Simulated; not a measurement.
## V_B in BP (F-43m), charge 0

How does the lattice of BP (F-43m) respond to V_B at charge 0, and which states lie at the filling edge? The model is a cell of 54 host atoms with 1 B taken out.

Program: an electronic-structure code. Level of theory: plane-wave PAW DFT, r2SCAN; relaxation and single points of a defect supercell. Results are calculated unless marked as measured.

## (1) The starting structure

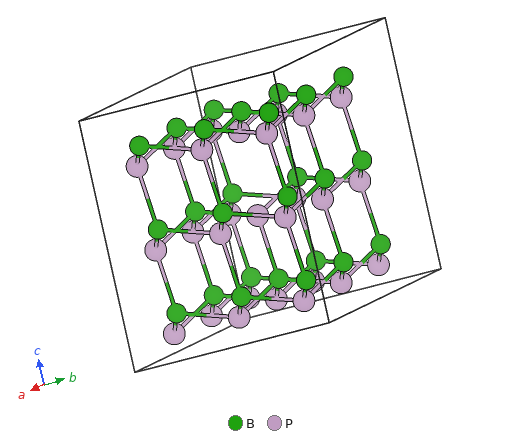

Start, viewed slightly off an axis; boron green, phosphorus pink.

The cell holds 53 atoms: 26 B and 27 P. Its edges and angles: a = 9.479 Å, b = 9.479 Å, c = 9.479 Å, α = 60.0°, β = 60.0°, γ = 60.0°. It derives from BP (space group F-43m). Nearest the centre at fractional (0.667, 0.333, 0.667): P22 at 1.93 Å, P40 at 1.93 Å, P28 at 1.93 Å, P24 at 1.93 Å, B41 at 3.16 Å, B37 at 3.16 Å, B35 at 3.16 Å, B43 at 3.16 Å.

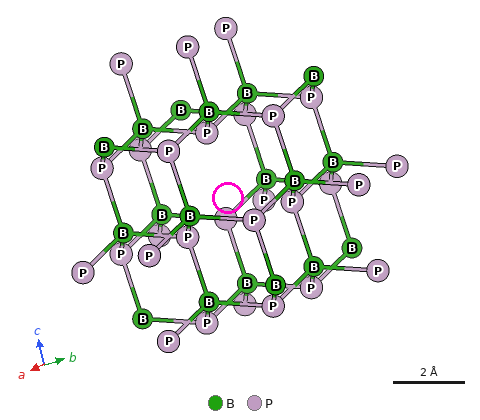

The atoms within 5 Å of the centre. A ring marks the centre wherever it is empty.

As a file:

```xyz
53
Lattice="0.0000 6.7025 6.7025 6.7025 0.0000 6.7025 6.7025 6.7025 0.0000" Properties=species:S:1:pos:R:3 pbc="T T T"
B     0.0000    0.0000    0.0000
P     3.3512    3.3512    3.3512
B     2.2342    2.2342    0.0000
P     5.5854    5.5854    3.3512
B     4.4683    4.4683    0.0000
P     7.8196    7.8196    3.3512
B     2.2342    0.0000    2.2342
P     5.5854    3.3512    5.5854
B     4.4683    2.2342    2.2342
P     7.8196    5.5854    5.5854
B     6.7025    4.4683    2.2342
P    10.0537    7.8196    5.5854
B     4.4683    0.0000    4.4683
P     7.8196    3.3512    7.8196
B     6.7025    2.2342    4.4683
P    10.0537    5.5854    7.8196
B     8.9367    4.4683    4.4683
P    12.2879    7.8196    7.8196
B     0.0000    2.2342    2.2342
P     3.3512    5.5854    5.5854
B     2.2342    4.4683    2.2342
P     5.5854    7.8196    5.5854
B     4.4683    6.7025    2.2342
P     7.8196   10.0537    5.5854
B     2.2342    2.2342    4.4683
P     5.5854    5.5854    7.8196
B     4.4683    4.4683    4.4683
P     7.8196    7.8196    7.8196
B     6.7025    6.7025    4.4683
P    10.0537   10.0537    7.8196
B     4.4683    2.2342    6.7025
P     7.8196    5.5854   10.0537
B     6.7025    4.4683    6.7025
P    10.0537    7.8196   10.0537
B     8.9367    6.7025    6.7025
P    12.2879   10.0537   10.0537
B     0.0000    4.4683    4.4683
P     3.3512    7.8196    7.8196
B     2.2342    6.7025    4.4683
P     5.5854   10.0537    7.8196
B     4.4683    8.9367    4.4683
P     7.8196   12.2879    7.8196
B     2.2342    4.4683    6.7025
P     5.5854    7.8196   10.0537
B     4.4683    6.7025    6.7025
P     7.8196   10.0537   10.0537
P    10.0537   12.2879   10.0537
B     4.4683    4.4683    8.9367
P     7.8196    7.8196   12.2879
B     6.7025    6.7025    8.9367
P    10.0537   10.0537   12.2879
B     8.9367    8.9367    8.9367
P    12.2879   12.2879   12.2879
```

Screening for the image-charge correction: ε∞ = 9.31, ε0 = 9.42, computed on the host (DFPT, PBEsol, on the r2SCAN cell), and a cell off the functional's own equilibrium shifts the ionic part.

The relaxed host is scaled by −1.5 % along all axes; the dielectric constants are those of the unstrained host.

The cell's shortest repeat is 9.5 Å.

The total moment is held at 1 μB.

## (2) Relaxing the atoms, r2SCAN

Random displacements of about 0.05 Å break the site symmetry at the start, so that the relaxation can reach a distorted minimum if there is one. Forces are taken on a 2×2×2 shifted mesh. The electron count is odd, so at least one spin is unpaired; this run locks the moment at 1 μB.

q0_M1.relax/input.yaml

```yaml
crystal:
  lattice:
    - [0.0, 2.23416263, 2.23416263]
    - [2.23416263, 0.0, 2.23416263]
    - [2.23416263, 2.23416263, 0.0]
  atoms:
    - { symbol: B, position: [0.0, 0.0, 0.0] }
    - { symbol: P, position: [0.75, 0.75, 0.75] }
  supercell: [3, 3, 3]
  defects: [{ vacancy: 46 }]
basis:
  ecutwfc: 500
  xc_grid: 2
hamiltonian:
  xc: r2scan
  pseudopotentials: { kind: paw, paw: { folder: soft_1 } }
kpoints:
  mp_grid: { grid: [2, 2, 2], shift: [0.5, 0.5, 0.5] }
magnetization:
  spin_polarized: true
  initial_magnetization: 1
  spin_locking: { lock_magnetization: hard }
scf:
  occupations: { method: fixed }
  max_iter: 80
output:
  forces: true
  charged_corrections: { epsilon: 9.31, static_epsilon: 9.42 }
relax:
  f_tol: 0.02
  max_steps: 80
  random_displacement: { amplitude: 0.05, seed: 8799 }
checkpoint:
  write: "../q0_M1.relax.run"
  compress: false
  write_wavefunctions: true
  write_every: 100000
```

Command:

```sh
> dft run input.yaml --threads 8 --pin off --max-ram 15073MiB --backend cpu --events-out ev --progress --plain --runs-dir out
```

Numbers of over 12 decimals in the logs are rounded to 6 here.

Output:

```text
[... repeated set-up lines and file paths are left out, and long positions are rounded to six places ...]
Warning: This run holds its total moment fixed (magnetization.spin_locking.lock_magnetization: hard) and mixes its density by anderson or broyden (scf.mixing.algorithm, typed or taken by auto). [...]
Engine: dft, x86_64-unknown-linux-gnu
Pseudopotentials: kind: paw
Pseudopotential: B, paw, valence charge 3, recommended cutoff 500 eV (meta_gga), soft_1/B.paw
Pseudopotential: P, paw, valence charge 5, recommended cutoff 500 eV (meta_gga), soft_1/P.paw
Functional definition: r2SCAN
  parameter k0 = 0.174
  parameter k1 = 0.065
  parameter a1 = 4.9479
  exchange = r2scan_x(k0 = k0, k1 = k1, a1 = a1)
  correlation = r2scan_c
Crystal: 53 atoms, lattice volume = 602.196 Å³
Basis set: ecut = 500 eV, 15353 PW (Γ), exchange–correlation on 144×144×144 points (8 copies of the dense FFT grid, shifted against one another)
Bands: 160, of which v1, the nominal top of the filled ones, is band 107 counted from 1 (106 counted from 0)
Symmetry: 1 space group operations
k-points: 4 of 8 (time reversal used)
Non-local potential: B, projectors of the file, l = 0: 2, l = 1: 2, l = 2: 1
Non-local potential: P, projectors of the file, l = 0: 2, l = 1: 2, l = 2: 1
PAW form: soft (Blöchl's): semilocal exchange-correlation on the pseudo side does not see the compensation charge
PAW frozen core: B, regenerated for the run's functional (the file was generated under x = pbe(κ = 0.804, μ = 0.219515), c = pbe(β = 0.066725))
PAW frozen core: P, regenerated for the run's functional (the file was generated under x = pbe(κ = 0.804, μ = 0.219515), c = pbe(β = 0.066725))
PAW one-centre angular grid: B, 302 points (default); XC on 223 of its mesh's 2233 points in the sphere
PAW one-centre angular grid: P, 302 points (default); XC on 160 Gauss nodes
Initial density: superposition of atomic densities (chi_scale 0.1, normalization cell)
Starting moments: Σ|m| = 1 μB on 53 of 53 sites
Initial wavefunctions: pseudopotential atomic-orbital guess
Functional: x = r2scan, c = r2scan; τ floored in thin density (d = 2e-4 eV/Å³)
SCF iter   1: F=—  HF=-24598.940864 eV  |F-HF|=—  |Δ(HF+E_count)|=         —  Δρ=4.53e-2 (↑4.49e-2 ↓4.53e-2)  dr2=5.36e1  dr2_τ=1.57e0  dr2_m=3.73e-2  M=1.000 μB ∫|m|=1.002 μB  β_m=1.20  ethr=3.10e-3  ⟨swp⟩=5.5  Hψ=4581  notcnv=0  defer=404
preconditioner: auto → Resta (q_TF=auto, 2.294 Å⁻¹)  ε∞=4.5  [insulator: Δε(μ)=0.119 eV  Ē_g=11.865 eV  n_scr=112 (ndim 8)  ℏωp=22.1 eV  f_vac=0.000  ε∞_Penn≈4.5]
spin=Collinear: Resta preconditioning applied to the charge; magnetization (m = ρ↑ − ρ↓) channel mixes plain (no charge-response kernel on spin).
SCF iter   2: F=—  HF=-24591.715384 eV  |F-HF|=—  |Δ(HF+E_count)|=    7.23e0  Δρ=3.10e-2 (↑3.09e-2 ↓3.10e-2)  dr2=2.38e1  dr2_τ=5.15e-2  dr2_m=1.49e-3  M=1.000 μB ∫|m|=1.061 μB  β_m=1.20  ethr=3.10e-3  ⟨swp⟩=2.2  Hψ=2189  notcnv=0  defer=407  κ⁻¹=1.0e0(r=1)
SCF iter   3: F=—  HF=-24587.904685 eV  |F-HF|=—  |Δ(HF+E_count)|=    3.81e0  Δρ=1.08e-2 (↑1.07e-2 ↓1.08e-2)  dr2=2.59e0  dr2_τ=1.06e-2  dr2_m=9.13e-4  M=1.000 μB ∫|m|=1.134 μB  β_m=1.20  ethr=3.10e-3  ⟨swp⟩=2.9  Hψ=1798  notcnv=0  defer=407  κ⁻¹=6.3e-2(r=2)
SCF iter   4: F=—  HF=-24587.804129 eV  |F-HF|=—  |Δ(HF+E_count)|=   1.01e-1  Δρ=5.46e-3 (↑5.37e-3 ↓5.46e-3)  dr2=7.51e-1  dr2_τ=2.33e-3  dr2_m=1.50e-4  M=1.000 μB ∫|m|=1.118 μB  β_m=1.20  ethr=1.22e-3  ⟨swp⟩=2.5  Hψ=1666  notcnv=0  defer=410  κ⁻¹=6.9e-3(r=3)
SCF iter   5: F=—  HF=-24587.777188 eV  |F-HF|=—  |Δ(HF+E_count)|=   2.69e-2  Δρ=1.13e-3 (↑1.00e-3 ↓1.13e-3)  dr2=2.69e-2  dr2_τ=4.88e-4  dr2_m=3.52e-4  M=1.000 μB ∫|m|=1.091 μB  β_m=1.20  ethr=3.53e-4  ⟨swp⟩=3.1  Hψ=2015  notcnv=0  defer=411  κ⁻¹=1.5e-4(r=4)
SCF iter   6: F=—  HF=-24587.780832 eV  |F-HF|=—  |Δ(HF+E_count)|=   3.64e-3  Δρ=7.33e-4 (↑7.33e-4 ↓6.81e-4)  dr2=7.92e-3  dr2_τ=1.18e-4  dr2_m=4.63e-5  M=1.000 μB ∫|m|=1.105 μB  β_m=1.20  ethr=1.27e-5  ⟨swp⟩=3.1  Hψ=1541  notcnv=0  defer=412  κ⁻¹=1.2e-4(r=5)
SCF iter   7: F=—  HF=-24587.783874 eV  |F-HF|=—  |Δ(HF+E_count)|=   3.04e-3  Δρ=3.50e-4 (↑3.50e-4 ↓3.22e-4)  dr2=1.31e-3  dr2_τ=3.63e-5  dr2_m=1.13e-5  M=1.000 μB ∫|m|=1.105 μB  β_m=1.20  ethr=3.72e-6  ⟨swp⟩=3.0  Hψ=2148  notcnv=0  defer=412  κ⁻¹=2.1e-5(r=6)
SCF iter   8: F=—  HF=-24587.784594 eV  |F-HF|=—  |Δ(HF+E_count)|=   7.20e-4  Δρ=1.79e-4 (↑1.67e-4 ↓1.79e-4)  dr2=3.41e-4  dr2_τ=8.09e-6  dr2_m=2.02e-6  M=1.000 μB ∫|m|=1.099 μB  β_m=1.20  ethr=6.17e-7  ⟨swp⟩=2.2  Hψ=1640  notcnv=0  defer=412  κ⁻¹=7.3e-6(r=7)
SCF iter   9: F=—  HF=-24587.784858 eV  |F-HF|=—  |Δ(HF+E_count)|=   2.64e-4  Δρ=2.56e-5 (↑2.49e-5 ↓2.56e-5)  dr2=1.36e-5  dr2_τ=2.77e-7  dr2_m=4.05e-7  M=1.000 μB ∫|m|=1.099 μB  β_m=1.20  ethr=1.60e-7  ⟨swp⟩=2.1  Hψ=1615  notcnv=0  defer=412  κ⁻¹=7.6e-7(r=8)
SCF iter  10: F=—  HF=-24587.784860 eV  |F-HF|=—  |Δ(HF+E_count)|=   1.82e-6  Δρ=1.31e-5 (↑1.31e-5 ↓1.19e-5)  dr2=2.69e-6  dr2_τ=1.49e-7  dr2_m=3.60e-8  M=1.000 μB ∫|m|=1.100 μB  β_m=1.20  ethr=4.69e-9  ⟨swp⟩=5.1  Hψ=3390  notcnv=0  κ⁻¹=1.1e-7(r=8)
SCF iter  11: F=-24587.784858 eV  HF=-24587.784858 eV  |F-HF|=2.42e-7  |Δ(HF+E_count)|=   1.68e-6  Δρ=5.81e-6 (↑5.81e-6 ↓5.57e-6)  dr2=4.58e-7  dr2_τ=3.77e-8  dr2_m=1.02e-8  M=1.000 μB ∫|m|=1.100 μB  ethr=1.26e-9  ⟨swp⟩=4.0  Hψ=2892  notcnv=0
SCF 1 converged in 11 iterations: F = -24587.784858 eV  dr2 = 4.58e-7
  greatest PAW one-centre occupation: 0.792 electrons in one spin orbital (limit 2), on the P atom at site 21 (counted from 0), in its partial waves of l = 0
relax step   1: F+E_penalty+E_count = -24587.78485777 eV  Δ(F+E_penalty+E_count) = +0.000e0 eV  max|allowed force component| = 1.858e0 eV/Å  Δτ_max = 0.0000 Å  (11 SCF iters, dr2 threshold 1.00e-5 eV, accepted)
[... the SCF cycles and remarks between the steps are left out from here to the last step ...]
relax step   2: F+E_penalty+E_count = -24588.93616614 eV  Δ(F+E_penalty+E_count) = -1.151e0 eV  max|allowed force component| = 9.234e-1 eV/Å  Δτ_max = 0.0538 Å  (7 SCF iters, dr2 threshold 1.00e-4 eV, accepted)
relax step   3: F+E_penalty+E_count = -24589.23803863 eV  Δ(F+E_penalty+E_count) = -3.019e-1 eV  max|allowed force component| = 9.913e-2 eV/Å  Δτ_max = 0.0373 Å  (7 SCF iters, dr2 threshold 5.33e-5 eV, accepted)
relax step   4: F+E_penalty+E_count = -24589.23429147 eV  Δ(F+E_penalty+E_count) = +3.747e-3 eV  max|allowed force component| = 1.693e-1 eV/Å  Δτ_max = 0.0167 Å  (8 SCF iters, dr2 threshold 6.14e-7 eV, rejected (line search))
[...]
SCF iter   1: F=—  HF=-24589.240917 eV  |F-HF|=—  |Δ(HF+E_count)|=         —  Δρ=1.97e-4 (↑1.97e-4 ↓1.28e-4)  dr2=6.70e-4  dr2_τ=4.01e-5  dr2_m=2.50e-5  M=1.000 μB ∫|m|=1.096 μB  β_m=1.20  ethr=3.18e-6  ⟨swp⟩=5.0  Hψ=2574  notcnv=0  defer=412
SCF iter   2: F=—  HF=-24589.241047 eV  |F-HF|=—  |Δ(HF+E_count)|=   1.29e-4  Δρ=1.44e-4 (↑1.44e-4 ↓1.01e-4)  dr2=3.54e-4  dr2_τ=6.61e-7  dr2_m=1.08e-5  M=1.000 μB ∫|m|=1.096 μB  β_m=1.20  ethr=3.15e-7  ⟨swp⟩=2.0  Hψ=1752  notcnv=0  defer=410  κ⁻¹=1.0e0(r=1)
SCF iter   3: F=—  HF=-24589.241089 eV  |F-HF|=—  |Δ(HF+E_count)|=   4.20e-5  Δρ=5.83e-5 (↑5.83e-5 ↓4.92e-5)  dr2=4.84e-5  dr2_τ=1.47e-7  dr2_m=1.77e-6  M=1.000 μB ∫|m|=1.095 μB  β_m=1.20  ethr=1.66e-7  ⟨swp⟩=3.0  Hψ=1748  notcnv=0  defer=401  κ⁻¹=1.2e-1(r=2)
SCF iter   4: F=—  HF=-24589.240911 eV  |F-HF|=—  |Δ(HF+E_count)|=   1.77e-4  Δρ=2.67e-5 (↑2.67e-5 ↓2.62e-5)  dr2=1.22e-5  dr2_τ=3.52e-8  dr2_m=3.64e-7  M=1.000 μB ∫|m|=1.095 μB  β_m=1.20  ethr=2.27e-8  ⟨swp⟩=3.0  Hψ=1826  notcnv=0  defer=401  κ⁻¹=8.4e-3(r=3)
SCF iter   5: F=—  HF=-24589.240920 eV  |F-HF|=—  |Δ(HF+E_count)|=   8.80e-6  Δρ=1.17e-5 (↑1.17e-5 ↓6.24e-6)  dr2=1.69e-6  dr2_τ=6.18e-9  dr2_m=1.06e-7  M=1.000 μB ∫|m|=1.094 μB  β_m=1.20  ethr=5.72e-9  ⟨swp⟩=3.0  Hψ=1903  notcnv=0  defer=401  κ⁻¹=6.9e-4(r=4)
SCF iter   6: F=—  HF=-24589.240921 eV  |F-HF|=—  |Δ(HF+E_count)|=   1.44e-6  Δρ=7.39e-6 (↑7.39e-6 ↓5.90e-6)  dr2=8.53e-7  dr2_τ=2.14e-9  dr2_m=1.51e-8  M=1.000 μB ∫|m|=1.094 μB  β_m=1.20  ethr=7.95e-10  ⟨swp⟩=3.0  Hψ=1789  notcnv=0  defer=401  κ⁻¹=3.4e-4(r=5)
SCF iter   7: F=—  HF=-24589.240922 eV  |F-HF|=—  |Δ(HF+E_count)|=   5.76e-7  Δρ=2.78e-6 (↑2.28e-6 ↓2.78e-6)  dr2=8.75e-8  dr2_τ=7.70e-10  dr2_m=6.44e-9  M=1.000 μB ∫|m|=1.094 μB  β_m=1.20  ethr=4.69e-11  ⟨swp⟩=3.1  Hψ=4552  notcnv=0  κ⁻¹=9.9e-5(r=6)
SCF iter   8: F=—  HF=-24589.240922 eV  |F-HF|=—  |Δ(HF+E_count)|=   8.14e-8  Δρ=1.33e-6 (↑1.06e-6 ↓1.33e-6)  dr2=2.81e-8  dr2_τ=1.05e-10  dr2_m=8.38e-10  M=1.000 μB ∫|m|=1.094 μB  β_m=1.20  ethr=4.11e-11  ⟨swp⟩=5.0  Hψ=3386  notcnv=0  κ⁻¹=4.5e-5(r=7)
SCF iter   9: F=-24589.240922 eV  HF=-24589.240922 eV  |F-HF|=2.99e-9  |Δ(HF+E_count)|=   2.05e-8  Δρ=5.03e-7 (↑5.03e-7 ↓4.55e-7)  dr2=3.78e-9  dr2_τ=3.79e-11  dr2_m=1.87e-10  M=1.000 μB ∫|m|=1.094 μB  ethr=1.32e-11  ⟨swp⟩=4.4  Hψ=3249  notcnv=0
SCF 10 converged in 9 iterations: F = -24589.240922 eV  dr2 = 3.78e-9
relax step  10: F+E_penalty+E_count = -24589.24092218 eV  Δ(F+E_penalty+E_count) = +5.035e-6 eV  max|allowed force component| = 1.969e-2 eV/Å  Δτ_max = 0.0052 Å  (9 SCF iters, accepted)
NSCF: frozen V_eff on 4 k-points
the band table was solved once a step of the walk had ended and its energy, with any forces and stress, was formed, with the checks that follow a solve (7873 applications of the Hamiltonian). They found nothing against the state; [...]
iter 1 solved again at ethr=1.77e-12 eV; its pass at ethr=3.10e-3 eV (dr2=3.78e-9 eV) is discarded
SCF iter   1: F=—  HF=-24589.240922 eV  |F-HF|=—  |Δ(HF+E_count)|=         —  Δρ=5.03e-7 (↑5.03e-7 ↓4.55e-7)  dr2=3.77e-9  dr2_τ=3.80e-11  dr2_m=1.87e-10  M=1.000 μB ∫|m|=1.094 μB  β_m=1.20  ethr=1.77e-12  ⟨swp⟩=2.0  Hψ=4379  notcnv=0
SCF iter   2: F=-24589.240922 eV  HF=-24589.240922 eV  |F-HF|=1.76e-9  |Δ(HF+E_count)|=   1.96e-9  Δρ=3.93e-7 (↑3.93e-7 ↓3.46e-7)  dr2=2.66e-9  dr2_τ=1.05e-11  dr2_m=5.96e-11  M=1.000 μB ∫|m|=1.094 μB  ethr=1.77e-12  ⟨swp⟩=2.9  Hψ=2173  notcnv=0
SCF 11 converged in 2 iterations: F = -24589.240922 eV  dr2 = 2.66e-9
NSCF: frozen V_eff on 4 k-points
the band table was solved once a step of the walk had ended and its energy, with any forces and stress, was formed, with the checks that follow a solve (4794 applications of the Hamiltonian). They found nothing against the state; [...]
SCF converged after 2 iterations
Stability not checked: this state was not tested for a lower state beside it, because the mixer in use, unlike msr1, does not test its closes by its own steps (another_mixer; see scf.mixing.algorithm and scf.lower_state_search)
Magnetization: 1.0000 μB (107.0000 up, 106.0000 down)
Absolute magnetization: 1.0966 μB (∫|ρ↑−ρ↓|, with the PAW one-centre terms)
Spin contamination: 0.0109 ħ² per cell (⟨S²⟩ above its minimum at these occupations)
Per-site moments (μB) at R_I (Å): [(-6.182818567421197e-5, 0.797510), (0.00776842, 0.796007), (-0.000401465, 0.797785), [... 50 left out ...]
Free energy (F): -24589.240922 eV
Harris-Foulkes:  -24589.240922 eV  (|F-HF|=1.76e-9)
Internal energy: -24589.240922 eV  (E = F + TS)
E sigma→0 (E₀):  -24589.240922 eV
Fermi energy:    10.264939 (↑ 10.271640, ↓ 10.102635) eV
--- Per-component energies (eV) ---
  E_band       = 572.297070
  E_kinetic    = 3258.912532
  E_local      = -1596.176634  (includes V_loc(G=0)·N_el)
  E_nonlocal   = 1048.685533
  E_hartree    = 464.043527
  E_xc         = -2724.233122
  E_vxc        = -2923.558353  (∫ρ·V_xc dr)
  E_paw        = -17355.404401  (= ΣΔE_a)
  E_vpaw       = -276.373570  (= ΣTr[D̂ρ^β])
  E_aug_tail   = 0.000007  (compensation charges beyond the density's cutoff)
  E_vtau       = 132.720504  (kinetic-family band-sum trace: ∫τ·v_τ [+ j·A + Jᵃ·Aᵃ] dr)
  E_ewald      = -7682.136126
  E_core_change = -2.932238  (= ΣΔE_core)
  E_smearing   = -0.000000  (= −TS)
  E_closure    = -0.000000  (closes the sum)
  Σ components = -24589.240922   (vs F -24589.240922, Δ=0.00e0)
--- Forces (eV/Å), atoms counted from 1 ---
  atom   1  B     -0.00014643     0.00029985    -0.00091146
  atom   2  P      0.00158280     0.00116813     0.00074735
  [... 2 atoms left out ...]
  atom   5  B     -0.00046500    -0.00111925     0.00692028
  [... 5 atoms left out ...]
  atom  11  B      0.00051904    -0.00121305    -0.00153371
  [... 10 atoms left out ...]
  atom  22  P      0.00219878     0.00633283     0.00470174
  [... 1 atom left out ...]
  atom  24  P     -0.00100208    -0.00736865     0.00475241
  atom  25  B     -0.00174371     0.00059413     0.00147836
  [... 2 atoms left out ...]
  atom  28  P      0.01969029    -0.00565426    -0.00491437
  [... 6 atoms left out ...]
  atom  35  B     -0.00492810     0.00243716     0.00716255
  [... 4 atoms left out ...]
  atom  40  P     -0.00836557     0.00840937    -0.00477037
  [... 2 atoms left out ...]
  atom  43  B     -0.00032817     0.00235227     0.00085113
  [... 8 atoms left out ...]
  atom  52  B     -0.00416468     0.00102539    -0.00187879
  [... 1 atom left out ...]
  max |Σ_I F_I| component: 3.18e-3 eV/Å
--- Band table (eV; the first three rows and the last of 8) ---
  k-point 0 ↑: bands = ["-6.8484", "-5.7843", "-5.1251", "-5.1240", [... 152 left out ...] "16.0408", "16.0523", "16.0872", "16.3555"]
  k-point 1 ↑: bands = ["-6.4979", "-6.1307", "-5.7748", "-5.4555", [... 152 left out ...] "16.1555", "16.1632", "16.2345", "16.3560"]
  [... further k-points left out ...]
--- Relaxed structure (10 steps of the walk, 9 accepted, 0 SCFs on fresh bases) ---
  F+E_penalty+E_count = -24589.24092218 eV   max|allowed force component| = 1.969e-2 eV/Å
  atoms:
    - { symbol: B, position: [-0.000891, 0.000183, 0.000354] }
    - { symbol: P, position: [0.249871, 0.249469, 0.250959] }
    [... 2 atoms left out ...]
    - { symbol: B, position: [-0.004572, 0.002619, 0.667802] }
    [... 5 atoms left out ...]
    - { symbol: B, position: [-0.001845, 0.333840, 0.667214] }
    [... 10 atoms left out ...]
    - { symbol: P, position: [0.582107, 0.249705, 0.584814] }
    [... 1 atom left out ...]
    - { symbol: P, position: [0.583350, 0.249945, 0.916449] }
    - { symbol: B, position: [0.333568, 0.333321, -0.001370] }
    [... 2 atoms left out ...]
    - { symbol: P, position: [0.586145, 0.581445, 0.583624] }
    [... 6 atoms left out ...]
    - { symbol: B, position: [0.335334, 0.662781, 0.667633] }
    [... 4 atoms left out ...]
    - { symbol: P, position: [0.914443, 0.253187, 0.584127] }
    [... 2 atoms left out ...]
    - { symbol: B, position: [0.665803, 0.332933, -0.000668] }
    [... 8 atoms left out ...]
    - { symbol: B, position: [0.666548, 0.665333, 0.667035] }
    [... 1 atom left out ...]
```

Wall time 4.4 min (8 threads of Intel Xeon Platinum 8375C at 2.90GHz (Ice Lake), shared host); peak memory 5.2 GiB.

[end of part 1 of 2]

[Logs are printed without paths, hosts, clocks, repeated set-up lines and the standing remarks that a program may print on its own settings, such as how far it seeks lower states.]

[Hosts, paths, dates, database ids (printed as entryN), source tags and the programs' standing remarks are cut or masked in the printed files.]

[A defect's name tells the site on which it was built; relaxed atoms can leave that site.]

[For some hosts the program warned that the k-mesh of the response run may be too coarse for force constants and the static dielectric constant; such warnings are not shown here.]
